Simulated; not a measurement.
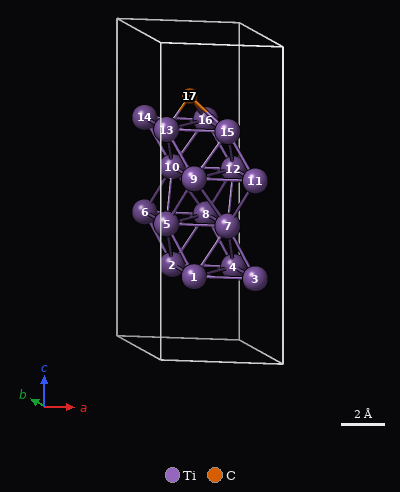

Figure 1. The input geometry (ball-and-stick view of the cell of the calculation, with the vacuum cut short, seen slightly off an axis; atoms are numbered from 1 in the order of the input). An atom can appear more than once, as a periodic image. Near neighbours in the periodic cell (some may lie outside the picture): Ti has 9 Ti at 2.75 to 2.94 Å; Ti has 12 Ti at 2.75 to 2.95 Å; Ti has 1 C at 1.97 to 2.60 Å and 9 Ti at 2.75 to 2.94 Å; C has 3 Ti at 1.97 to 2.60 Å.

Ti16C: geometry relaxation (part 1 of 2)

- system: Ti16C (slab, 17 atoms in the cell)
- method: DFT PBE, scalar-relativistic, plane waves, PAW, PAW set soft_1, no spin polarisation

The structure derives from an entry of the Crystallography Open Database. The input holds or restrains some coordinates. Forces given for the steps count only the free coordinates. Figures and captions count atoms from 1; the log counts them from 0 in places.

**Output**
```
Engine: dft, aarch64-unknown-linux-gnu
Pseudopotentials: kind: paw
Pseudopotential: Ti, paw, valence charge 12, recommended cutoff 420 eV (normal), [file]
Pseudopotential: C, paw, valence charge 4, recommended cutoff 420 eV (normal), [file]
Functional definition: PBE
  parameter kappa = 0.804
  parameter beta = 0.06672455060314922
  exchange = pbe_x(kappa = kappa, mu = beta*pi^2/3)
  correlation = pbe_c(beta = beta)
Crystal: 17 atoms, lattice volume = 669.996 Å³
Basis set: ecut = 420 eV, 13071 PW (Γ), exchange–correlation on 80×80×300 points (8 copies of the dense FFT grid, shifted against one another)
Bands: 118, of which v1, the nominal top of the filled ones, is band 98 counted from 1 (97 counted from 0)
Symmetry: 1 space group operations
Space group: P1 (ITA 1), of the structure as read, at distance tolerance 8.8e-5 Å
k-points: 20 of 36 (time reversal used)
Non-local potential: Ti, projectors of the file, l = 0: 3, l = 1: 2, l = 2: 3, l = 3: 1
Non-local potential: C, projectors of the file, l = 0: 2, l = 1: 2, l = 2: 1
PAW form: soft (Blöchl's): semilocal exchange-correlation on the pseudo side does not see the compensation charge
PAW one-centre angular grid: Ti, 590 points (default); XC on 64 Gauss nodes
PAW one-centre angular grid: C, 110 points (default); XC on 64 Gauss nodes
Initial density: superposition of atomic densities (neutral atoms: chi_scale 0, normalization atom)
Initial wavefunctions: pseudopotential atomic-orbital guess
Functional: x = pbe(κ = 0.804, μ = 0.2195149727645171), c = pbe(β = 0.06672455060314922)
SCF iter   1: F=—  HF=-40249.944918 eV  |F-HF|=—  |Δ(HF+E_count)|=         —  Δρ=6.17e-2  dr2=2.47e2  ethr=3.10e-3  p=-0.000 e·Å  D=-3.40e-7 V/Å  ΔV_dip=0.00 eV  dr2_dipole=5.40e1  V_vac-E_F(+/−)=8.07/8.07 eV  ⟨swp⟩=9.8  Hψ=11552  notcnv=0
efield: sawtooth ramp at fractional position 0.8457 (placed from the atoms, in the widest stretch of the axis that holds none; the zero of the levels goes with the place), width 0.0400; the density the first Hamiltonian is built on has a dipole p = -0.000 e·Å; the dipole correction subtracts the counter field D = -3.40e-7 V/Å, which shifts the + side's vacuum level by +0.00 eV against the − side's; the planar-averaged density in the ramp window peaks in size at 3.0e-6 e/Å³
preconditioner: auto → LDOS  [metal: Δε(μ)=0.008 eV  Ē_g=2.894 eV  σ=0.100 eV  W_gap=0.04  n_scr=122 (ndim 8)  ℏωp=11.8 eV  f_vac=0.485  D(μ)=18.84/eV (n_scr^D=124)  β→1.0]
SCF iter   2: F=—  HF=-40271.322364 eV  |F-HF|=—  |Δ(HF+E_count)|=    2.14e1  Δρ=1.29e-1  dr2=1.74e3  ethr=3.10e-3  p=-1.099 e·Å  D=-2.97e-1 V/Å  ΔV_dip=6.65 eV  dr2_dipole=1.00e3  V_vac-E_F(+/−)=5.91/-0.73 eV  ⟨swp⟩=17.4  Hψ=17626  notcnv=1  defer=155  recentre
SCF iter   3: F=—  HF=-40238.709941 eV  |F-HF|=—  |Δ(HF+E_count)|=    3.26e1  Δρ=3.09e-2  dr2=6.62e1  ethr=3.10e-3  p=-0.126 e·Å  D=-3.41e-2 V/Å  ΔV_dip=0.76 eV  dr2_dipole=1.64e1  V_vac-E_F(+/−)=7.05/6.30 eV  ⟨swp⟩=11.9  Hψ=14499  notcnv=0  defer=72
SCF iter   4: F=—  HF=-40236.709722 eV  |F-HF|=—  |Δ(HF+E_count)|=    2.00e0  Δρ=1.19e-2  dr2=9.74e0  ethr=3.10e-3  p=-0.047 e·Å  D=-1.27e-2 V/Å  ΔV_dip=0.28 eV  dr2_dipole=3.58e0  V_vac-E_F(+/−)=5.84/5.55 eV  ⟨swp⟩=5.8  Hψ=4623  notcnv=0  defer=100
SCF iter   5: F=—  HF=-40236.611444 eV  |F-HF|=—  |Δ(HF+E_count)|=   9.83e-2  Δρ=6.90e-3  dr2=4.51e0  ethr=3.10e-3  p=-0.238 e·Å  D=-6.42e-2 V/Å  ΔV_dip=1.44 eV  dr2_dipole=2.36e0  V_vac-E_F(+/−)=5.74/4.30 eV  ⟨swp⟩=2.8  Hψ=3335  notcnv=0  defer=96
SCF iter   6: F=—  HF=-40236.577741 eV  |F-HF|=—  |Δ(HF+E_count)|=   3.37e-2  Δρ=1.96e-3  dr2=6.93e-2  ethr=2.30e-3  p=-0.278 e·Å  D=-7.50e-2 V/Å  ΔV_dip=1.68 eV  dr2_dipole=7.35e-3  V_vac-E_F(+/−)=5.67/3.99 eV  ⟨swp⟩=1.9  Hψ=2550  notcnv=0  defer=94
SCF iter   7: F=—  HF=-40236.559945 eV  |F-HF|=—  |Δ(HF+E_count)|=   1.78e-2  Δρ=6.76e-4  dr2=4.55e-3  ethr=3.54e-5  p=-0.218 e·Å  D=-5.88e-2 V/Å  ΔV_dip=1.32 eV  dr2_dipole=4.66e-7  V_vac-E_F(+/−)=5.66/4.34 eV  ⟨swp⟩=2.9  Hψ=3169  notcnv=0  defer=96
SCF iter   8: F=—  HF=-40236.563728 eV  |F-HF|=—  |Δ(HF+E_count)|=   3.78e-3  Δρ=3.11e-4  dr2=2.25e-3  ethr=2.32e-6  p=-0.186 e·Å  D=-5.01e-2 V/Å  ΔV_dip=1.12 eV  dr2_dipole=1.31e-3  V_vac-E_F(+/−)=5.62/4.49 eV  ⟨swp⟩=3.8  Hψ=3776  notcnv=0  defer=92
SCF iter   9: F=—  HF=-40236.563898 eV  |F-HF|=—  |Δ(HF+E_count)|=   1.71e-4  Δρ=1.29e-4  dr2=6.56e-4  ethr=1.15e-6  p=-0.184 e·Å  D=-4.97e-2 V/Å  ΔV_dip=1.11 eV  dr2_dipole=4.58e-4  V_vac-E_F(+/−)=5.61/4.50 eV  ⟨swp⟩=2.0  Hψ=3046  notcnv=0  defer=92
SCF iter  10: F=—  HF=-40236.564008 eV  |F-HF|=—  |Δ(HF+E_count)|=   1.10e-4  Δρ=6.26e-5  dr2=1.36e-4  ethr=3.35e-7  p=-0.189 e·Å  D=-5.11e-2 V/Å  ΔV_dip=1.15 eV  dr2_dipole=3.79e-5  V_vac-E_F(+/−)=5.61/4.46 eV  ⟨swp⟩=2.2  Hψ=3114  notcnv=0  defer=92
SCF iter  11: F=-40236.564000 eV  HF=-40236.564008 eV  |F-HF|=7.76e-6  |Δ(HF+E_count)|=   9.67e-8  Δρ=2.23e-5  dr2=1.17e-5  ethr=7.97e-9  p=-0.190 e·Å  D=-5.13e-2 V/Å  ΔV_dip=1.15 eV  dr2_dipole=9.29e-7  V_vac-E_F(+/−)=5.61/4.46 eV  ⟨swp⟩=22.1  Hψ=14227  notcnv=0
SCF 1 converged in 11 iterations: F = -40236.564000 eV  dr2 = 1.17e-5
  greatest PAW one-centre occupation: 0.999 electrons in one spin orbital (limit 2), on the Ti atom at site 4 (counted from 0), in its partial waves of l = 0
relax step   1: F+E_penalty+E_count = -40236.56400035 eV  Δ(F+E_penalty+E_count) = +0.000e0 eV  max|allowed force component| = 3.057e0 eV/Å  Δτ_max = 0.0000 Å  (11 SCF iters, dr2 threshold 1.56e-5 eV, accepted)
Initial density: handed on by an earlier stage of this run
Initial wavefunctions: those handed on with the density
iter 1 solved again at ethr=8.82e-4 eV; its pass at ethr=3.10e-3 eV (dr2=1.73e0 eV) is discarded
SCF iter   1: F=—  HF=-40237.079621 eV  |F-HF|=—  |Δ(HF+E_count)|=         —  Δρ=7.31e-3  dr2=1.90e0  ethr=8.82e-4  p=-0.190 e·Å  D=-5.13e-2 V/Å  ΔV_dip=1.15 eV  dr2_dipole=6.03e-1  V_vac-E_F(+/−)=5.63/4.48 eV  ⟨swp⟩=1.0  Hψ=6765  notcnv=0  defer=75
efield: sawtooth ramp at fractional position 0.8457 (handed on by an earlier solve), width 0.0400; the density the first Hamiltonian is built on has a dipole p = -0.190 e·Å; the dipole correction subtracts the counter field D = -5.13e-2 V/Å, which shifts the + side's vacuum level by +1.15 eV against the − side's; the planar-averaged density in the ramp window peaks in size at 6.3e-6 e/Å³
eigensolver tolerance schedule calibrated: the retry pair's looser diagonalisation under-reported the residual by θ = 0.09 (0.17/decade); ethr = c·dr2/N_el runs at the constant in force after the calibration composes with the one it found (an armed cap, an earlier calibration), c = 3.6e-2
preconditioner: auto → LDOS  [metal: Δε(μ)=0.003 eV  Ē_g=2.384 eV  σ=0.100 eV  W_gap=0.02  n_scr=122 (ndim 8)  ℏωp=11.8 eV  f_vac=0.501  D(μ)=29.56/eV (n_scr^D=266)  β→1.0]
SCF iter   2: F=—  HF=-40237.011020 eV  |F-HF|=—  |Δ(HF+E_count)|=   6.86e-2  Δρ=5.13e-3  dr2=3.81e-1  ethr=3.46e-4  p=-0.147 e·Å  D=-3.98e-2 V/Å  ΔV_dip=0.89 eV  dr2_dipole=3.84e-2  V_vac-E_F(+/−)=5.34/4.45 eV  ⟨swp⟩=2.7  Hψ=4462  notcnv=0  defer=75
SCF iter   3: F=—  HF=-40236.972594 eV  |F-HF|=—  |Δ(HF+E_count)|=   3.84e-2  Δρ=1.15e-3  dr2=3.99e-2  ethr=6.93e-5  p=-0.156 e·Å  D=-4.22e-2 V/Å  ΔV_dip=0.95 eV  dr2_dipole=1.09e-2  V_vac-E_F(+/−)=5.41/4.46 eV  ⟨swp⟩=2.9  Hψ=4281  notcnv=0  defer=75
SCF iter   4: F=—  HF=-40236.970369 eV  |F-HF|=—  |Δ(HF+E_count)|=   2.22e-3  Δρ=3.06e-4  dr2=3.13e-3  ethr=7.27e-6  p=-0.153 e·Å  D=-4.13e-2 V/Å  ΔV_dip=0.93 eV  dr2_dipole=9.83e-4  V_vac-E_F(+/−)=5.39/4.46 eV  ⟨swp⟩=2.9  Hψ=3611  notcnv=0  defer=70
SCF iter   5: F=-40236.970291 eV  HF=-40236.970308 eV  |F-HF|=1.67e-5  |Δ(HF+E_count)|=   6.17e-5  Δρ=7.65e-5  dr2=5.62e-5  ethr=1.82e-8  p=-0.152 e·Å  D=-4.09e-2 V/Å  ΔV_dip=0.92 eV  dr2_dipole=1.16e-5  V_vac-E_F(+/−)=5.38/4.46 eV  ⟨swp⟩=14.7  Hψ=10985  notcnv=0
SCF 2 converged in 5 iterations: F = -40236.970291 eV  dr2 = 5.62e-5
relax step   2: F+E_penalty+E_count = -40236.97029102 eV  Δ(F+E_penalty+E_count) = -4.063e-1 eV  max|allowed force component| = 1.283e0 eV/Å  Δτ_max = 0.1806 Å  (5 SCF iters, dr2 threshold 1.00e-4 eV, accepted)
iter 1 solved again at ethr=3.10e-4 eV; its pass at ethr=3.10e-3 eV (dr2=6.07e-1 eV) is discarded
SCF iter   1: F=—  HF=-40237.073677 eV  |F-HF|=—  |Δ(HF+E_count)|=         —  Δρ=4.65e-3  dr2=6.59e-1  ethr=3.10e-4  p=-0.152 e·Å  D=-4.09e-2 V/Å  ΔV_dip=0.92 eV  dr2_dipole=1.77e-1  V_vac-E_F(+/−)=5.39/4.47 eV  ⟨swp⟩=1.0  Hψ=6489  notcnv=0  defer=79
efield: sawtooth ramp at fractional position 0.8457 (handed on by an earlier solve), width 0.0400; the density the first Hamiltonian is built on has a dipole p = -0.152 e·Å; the dipole correction subtracts the counter field D = -4.09e-2 V/Å, which shifts the + side's vacuum level by +0.92 eV against the − side's; the planar-averaged density in the ramp window peaks in size at 5.9e-6 e/Å³
preconditioner: auto → LDOS  [metal: Δε(μ)=0.004 eV  Ē_g=2.389 eV  σ=0.100 eV  W_gap=0.02  n_scr=122 (ndim 8)  ℏωp=11.8 eV  f_vac=0.502  D(μ)=29.25/eV (n_scr^D=266)  β→1.0]
SCF iter   2: F=—  HF=-40237.043722 eV  |F-HF|=—  |Δ(HF+E_count)|=   3.00e-2  Δρ=3.01e-3  dr2=9.86e-2  ethr=3.10e-4  p=-0.121 e·Å  D=-3.26e-2 V/Å  ΔV_dip=0.73 eV  dr2_dipole=6.43e-4  V_vac-E_F(+/−)=5.19/4.46 eV  ⟨swp⟩=2.0  Hψ=3287  notcnv=0  defer=79
SCF iter   3: F=—  HF=-40237.030972 eV  |F-HF|=—  |Δ(HF+E_count)|=   1.28e-2  Δρ=7.93e-4  dr2=1.62e-2  ethr=5.03e-5  p=-0.128 e·Å  D=-3.47e-2 V/Å  ΔV_dip=0.78 eV  dr2_dipole=3.31e-3  V_vac-E_F(+/−)=5.24/4.46 eV  ⟨swp⟩=2.7  Hψ=4119  notcnv=0  defer=80
SCF iter   4: F=—  HF=-40237.029950 eV  |F-HF|=—  |Δ(HF+E_count)|=   1.02e-3  Δρ=1.98e-4  dr2=1.37e-3  ethr=8.26e-6  p=-0.126 e·Å  D=-3.39e-2 V/Å  ΔV_dip=0.76 eV  dr2_dipole=4.76e-4  V_vac-E_F(+/−)=5.22/4.46 eV  ⟨swp⟩=2.0  Hψ=3044  notcnv=0  defer=80
SCF iter   5: F=-40237.029868 eV  HF=-40237.029884 eV  |F-HF|=1.54e-5  |Δ(HF+E_count)|=   6.62e-5  Δρ=5.30e-5  dr2=3.76e-5  ethr=5.10e-8  p=-0.124 e·Å  D=-3.36e-2 V/Å  ΔV_dip=0.75 eV  dr2_dipole=1.70e-6  V_vac-E_F(+/−)=5.22/4.46 eV  ⟨swp⟩=13.3  Hψ=10794  notcnv=0
SCF 3 converged in 5 iterations: F = -40237.029868 eV  dr2 = 3.76e-5
relax step   3: F+E_penalty+E_count = -40237.02986823 eV  Δ(F+E_penalty+E_count) = -5.958e-2 eV  max|allowed force component| = 2.497e-1 eV/Å  Δτ_max = 0.1098 Å  (5 SCF iters, dr2 threshold 1.00e-4 eV, accepted)
SCF iter   1: F=—  HF=-40237.032961 eV  |F-HF|=—  |Δ(HF+E_count)|=         —  Δρ=7.09e-4  dr2=1.49e-2  ethr=8.17e-5  p=-0.124 e·Å  D=-3.36e-2 V/Å  ΔV_dip=0.75 eV  dr2_dipole=4.11e-3  V_vac-E_F(+/−)=5.21/4.46 eV  ⟨swp⟩=1.9  Hψ=3052  notcnv=0  defer=1
efield: sawtooth ramp at fractional position 0.8457 (handed on by an earlier solve), width 0.0400; the density the first Hamiltonian is built on has a dipole p = -0.124 e·Å; the dipole correction subtracts the counter field D = -3.36e-2 V/Å, which shifts the + side's vacuum level by +0.75 eV against the − side's; the planar-averaged density in the ramp window peaks in size at 6.0e-6 e/Å³
preconditioner: auto → LDOS  [metal: Δε(μ)=0.006 eV  Ē_g=2.371 eV  σ=0.100 eV  W_gap=0.03  n_scr=122 (ndim 8)  ℏωp=11.8 eV  f_vac=0.502  D(μ)=29.34/eV (n_scr^D=266)  β→1.0]
SCF iter   2: F=—  HF=-40237.032178 eV  |F-HF|=—  |Δ(HF+E_count)|=   7.84e-4  Δρ=3.99e-4  dr2=1.49e-3  ethr=7.61e-6  p=-0.129 e·Å  D=-3.47e-2 V/Å  ΔV_dip=0.78 eV  dr2_dipole=1.65e-5  V_vac-E_F(+/−)=5.24/4.46 eV  ⟨swp⟩=2.0  Hψ=3391  notcnv=0  defer=1
SCF iter   3: F=—  HF=-40237.032036 eV  |F-HF|=—  |Δ(HF+E_count)|=   1.41e-4  Δρ=1.32e-4  dr2=3.63e-4  ethr=7.58e-7  p=-0.127 e·Å  D=-3.44e-2 V/Å  ΔV_dip=0.77 eV  dr2_dipole=5.47e-5  V_vac-E_F(+/−)=5.23/4.46 eV  ⟨swp⟩=2.5  Hψ=3965  notcnv=0  defer=1
SCF iter   4: F=—  HF=-40237.032012 eV  |F-HF|=—  |Δ(HF+E_count)|=   2.46e-5  Δρ=2.90e-5  dr2=2.57e-5  ethr=1.85e-7  p=-0.128 e·Å  D=-3.45e-2 V/Å  ΔV_dip=0.77 eV  dr2_dipole=9.06e-6  V_vac-E_F(+/−)=5.24/4.46 eV  ⟨swp⟩=2.0  Hψ=3044  notcnv=0  defer=1
SCF iter   5: F=-40237.032010 eV  HF=-40237.032010 eV  |F-HF|=6.78e-7  |Δ(HF+E_count)|=   1.57e-6  Δρ=7.95e-6  dr2=1.15e-6  ethr=1.99e-9  p=-0.128 e·Å  D=-3.46e-2 V/Å  ΔV_dip=0.77 eV  dr2_dipole=2.13e-7  V_vac-E_F(+/−)=5.24/4.46 eV  ⟨swp⟩=12.0  Hψ=9591  notcnv=0
SCF 4 converged in 5 iterations: F = -40237.032010 eV  dr2 = 1.15e-6
relax step   4: F+E_penalty+E_count = -40237.03200965 eV  Δ(F+E_penalty+E_count) = -2.141e-3 eV  max|allowed force component| = 5.735e-3 eV/Å  Δτ_max = 0.0171 Å  (5 SCF iters, dr2 threshold 3.90e-6 eV, accepted)
iter 1 solved again at ethr=5.94e-10 eV; its pass at ethr=3.10e-3 eV (dr2=1.16e-6 eV) is discarded
SCF iter   1: F=—  HF=-40237.032214 eV  |F-HF|=—  |Δ(HF+E_count)|=         —  Δρ=8.00e-6  dr2=1.16e-6  ethr=5.94e-10  p=-0.128 e·Å  D=-3.46e-2 V/Å  ΔV_dip=0.77 eV  dr2_dipole=2.27e-7  V_vac-E_F(+/−)=5.24/4.46 eV  ⟨swp⟩=1.1  Hψ=5603  notcnv=0
efield: sawtooth ramp at fractional position 0.8457 (handed on by an earlier solve), width 0.0400; the density the first Hamiltonian is built on has a dipole p = -0.128 e·Å; the dipole correction subtracts the counter field D = -3.46e-2 V/Å, which shifts the + side's vacuum level by +0.77 eV against the − side's; the planar-averaged density in the ramp window peaks in size at 6.0e-6 e/Å³
preconditioner: auto → LDOS  [metal: Δε(μ)=0.002 eV  Ē_g=2.372 eV  σ=0.100 eV  W_gap=0.01  n_scr=122 (ndim 8)  ℏωp=11.8 eV  f_vac=0.502  D(μ)=29.34/eV (n_scr^D=266)  β→1.0]
SCF iter   2: F=—  HF=-40237.032011 eV  |F-HF|=—  |Δ(HF+E_count)|=   2.03e-4  Δρ=4.15e-6  dr2=2.46e-7  ethr=5.91e-10  p=-0.128 e·Å  D=-3.46e-2 V/Å  ΔV_dip=0.78 eV  dr2_dipole=1.37e-8  V_vac-E_F(+/−)=5.24/4.46 eV  ⟨swp⟩=2.0  Hψ=3010  notcnv=0
SCF iter   3: F=-40237.032011 eV  HF=-40237.032011 eV  |F-HF|=4.41e-8  |Δ(HF+E_count)|=   5.17e-8  Δρ=1.99e-6  dr2=6.78e-8  ethr=5.10e-11  p=-0.128 e·Å  D=-3.46e-2 V/Å  ΔV_dip=0.78 eV  dr2_dipole=4.67e-9  V_vac-E_F(+/−)=5.24/4.46 eV  ⟨swp⟩=5.0  Hψ=7367  notcnv=0
SCF 5 converged in 3 iterations: F = -40237.032011 eV  dr2 = 6.78e-8
relax step   5: F+E_penalty+E_count = -40237.03201078 eV  Δ(F+E_penalty+E_count) = -1.135e-6 eV  max|allowed force component| = 6.416e-3 eV/Å  Δτ_max = 0.0000 Å  (3 SCF iters, accepted)
```

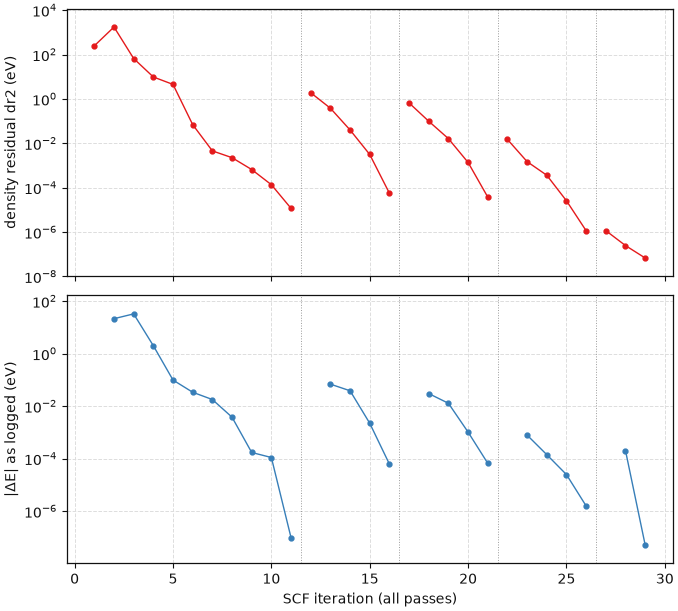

Figure 2. Convergence of the self-consistent field: density residual dr2 and size of the energy change against the SCF iteration. The dotted lines part the SCF passes of the relaxation: geometry steps, rejected trials and re-solves on a re-selected basis. The 5 passes take 3 to 11 iterations each, 29 in all.

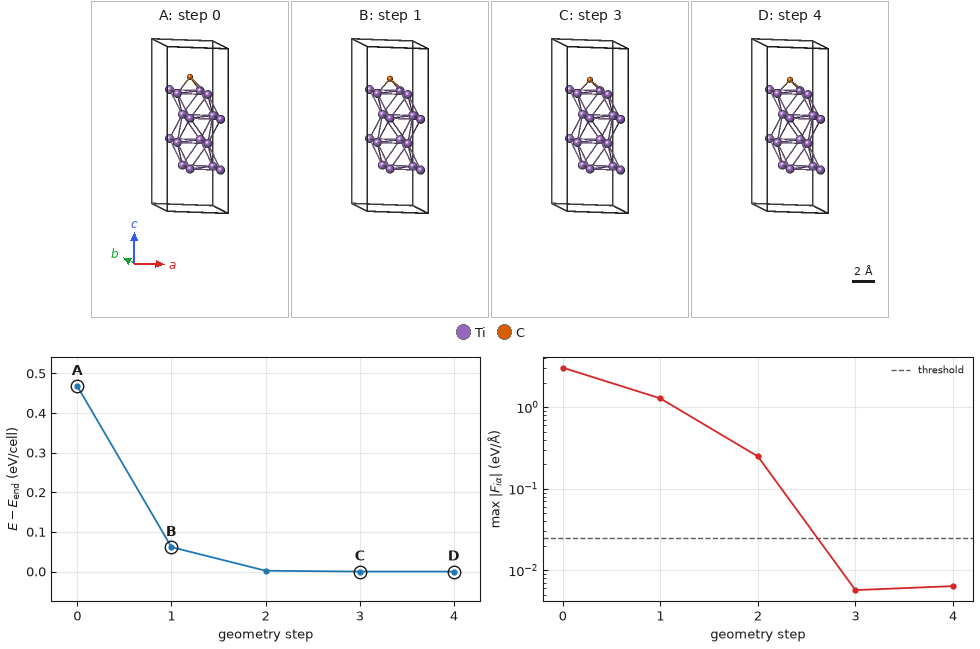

Figure 3. Frames of the restrained relaxation (ball-and-stick view of the cell of the calculation, with the vacuum cut short (origin shifted), seen slightly off an axis) above the curves, on which the letters mark them (the first geometry is step 0 here and step 1 in the log).

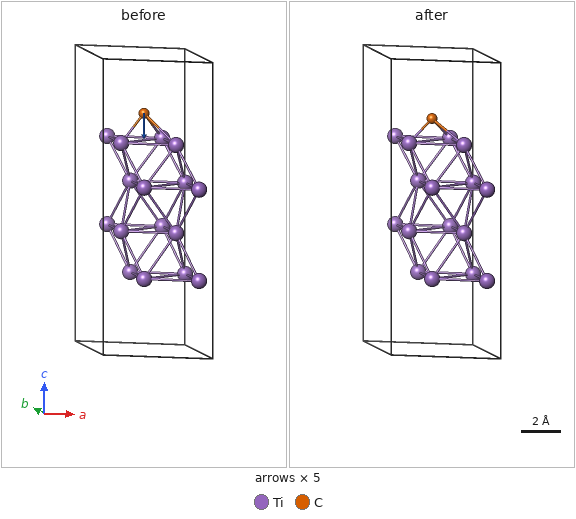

Figure 4. Before (left) and after (right) the restrained relaxation, at one scale (ball-and-stick view of the cell of the calculation, with the vacuum cut short (origin shifted), seen slightly off an axis). The blue arrows give the displacements, magnified 5 times. The energy falls by 0.468 eV per cell of the calculation in 4 geometry steps. The largest force component goes from 3.1 to 0.0064 eV/Å. The largest move is that of C17, 0.27 Å. Ti stays in place. The lattice vectors keep their values. Among the contacts that change: Ti13–C17 1.967 → 1.770 Å, Ti16–C17 2.304 → 2.139 Å, Ti15–C17 2.597 → 2.452 Å. Among the angles that change: Ti13–C17–Ti16 86.6° → 97.0°, Ti13–C17–Ti15 78.8° → 86.6°, Ti15–C17–Ti16 73.4° → 79.3°. (Atoms are counted from 1 in the order of the input.)

```
SCF converged after 3 iterations
Free energy (F): -40237.032011 eV
Harris-Foulkes:  -40237.032011 eV  (|F-HF|=4.41e-8)
Internal energy: -40236.885309 eV  (E = F + TS)
E sigma→0 (E₀):  -40236.958660 eV
Entropy (-TS):   -0.146702 eV (-8.630 meV/atom)
Fermi energy:    2.917739 eV
Dipole field:    D = -0.034543 V/Å  (p = -0.127901 e·Å, saw-weighted, corrected)
Work function:   Φ+ = 5.2380 eV   Φ− = 4.4640 eV
Levels:          The Fermi level and band energies are counted from a zero that moves with the ramp; work functions are not
--- Per-component energies (eV) ---
  E_band       = -4526.280428
  E_kinetic    = 4574.618189
  E_local      = -163880.550119  (includes V_loc(G=0)·N_el)
  E_nonlocal   = 996.258635
  E_hartree    = 79476.362956
  E_xc         = -1896.467082
  E_vxc        = -2372.727750  (∫ρ·V_xc dr)
  E_paw        = -16775.880498  (= ΣΔE_a)
  E_vpaw       = -2792.515966  (= ΣTr[D̂ρ^β])
  E_aug_tail   = -0.001286  (compensation charges beyond the density's cutoff)
  E_efield     = 0.002209  (sawtooth field / dipole correction)
  E_vefield    = -4.092494  (∫n·V_field dr)
  E_ewald      = 57268.771687
  E_smearing   = -0.146702  (= −TS)
  E_closure    = 0.000000  (closes the sum)
  Σ components = -40237.032011   (vs F -40237.032011, Δ=0.00e0)
```

Cost: a run of the PBE relaxation behind this (17 atoms in its input) needed 3.2 min of wall time on 4 threads of Arm Neoverse V2, with a peak memory of 2.4 GiB. Command: `dft run input.yaml --threads 4 --pin off --max-ram 12288MiB --backend cpu --events-out ev --progress --plain --runs-dir out`. The host was shared, and the program was a development build.
